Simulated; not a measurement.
Consider LiTiTe2 (P-3m1).

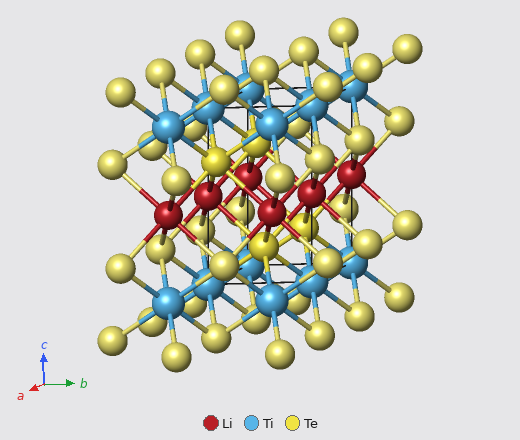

The structure (lithium red, titanium blue, tellurium yellow). 2×1×1 cells are drawn. Some periodic images of atoms are drawn too.

Symmetry: P-3m1, No. 164, trigonal system. The conventional cell has a = 4.002 Å, b = 4.002 Å, c = 6.879 Å, α = 90.00°, β = 90.00°, γ = 120.00°. Li has 6 Te at 2.93 Å nearest. Ti has 6 Te at 2.83 Å nearest. Te has 3 Ti at 2.83 Å and 3 Li at 2.93 Å nearest. Farther neighbours and most contacts between anions are not listed.

```yaml
crystal:
  lattice:
    - [2.82994, -2.82994, 0.00000]
    - [-2.82994, 0.00000, -2.82994]
    - [3.97133, 3.97133, -3.97133]
  atoms:
    - { symbol: Li, position: [0.00000, 0.00000, 0.50000] }
    - { symbol: Ti, position: [0.00000, 0.00000, 0.00000] }
    - { symbol: Te, position: [0.33333, 0.66667, 0.23864] }
    - { symbol: Te, position: [0.66667, 0.33333, 0.76136] }
```

The cell and positions are those that the Materials Project relaxed with its own functionals (PBE, PBE+U or r2SCAN), kept fixed. Spin-orbit coupling is left out unless a run names it. PAW set soft_2, made with PBE.

A constrained-RPA run (non-magnetic LDA; Ti d, bands v1 to c4, 6×6×4 mesh, medium accuracy) builds 5 functions on bands 3.0 eV wide, with 1.0 electrons in the window. The bare on-site interaction is 12.0 eV and the bare J 0.37 eV.

Q: What U and J survive the screening?

On the Ti d shell, U = 1.57 eV (13 % of the bare value), U′ = 1.01 eV, J = 0.26 eV.

The parent state is non-magnetic and the interaction static (zero frequency); U depends on the window and the orbitals, so it belongs to this model alone.

Run time: 10 min on 4 threads of Arm Neoverse V1, shared host (SCF and constrained RPA, LDA, LiTiTe2, 4 atoms, k-mesh 6×6×4, cutoff 420 eV, screening k-mesh 6×6×4).

[Paths, hosts, dates, memory and timing lines, banners, echoed tables and standing remarks are left out of the program output.]

[Logs are printed without paths, hosts, clocks, repeated set-up lines and the standing remarks that a program may print on its own settings, such as how far it seeks lower states.]

[Runs of the session that timed out or met a known fault of the program may be left out.]

[Hosts, paths, dates, database ids (printed as entryN), source tags and the programs' standing remarks are cut or masked in the printed files.]
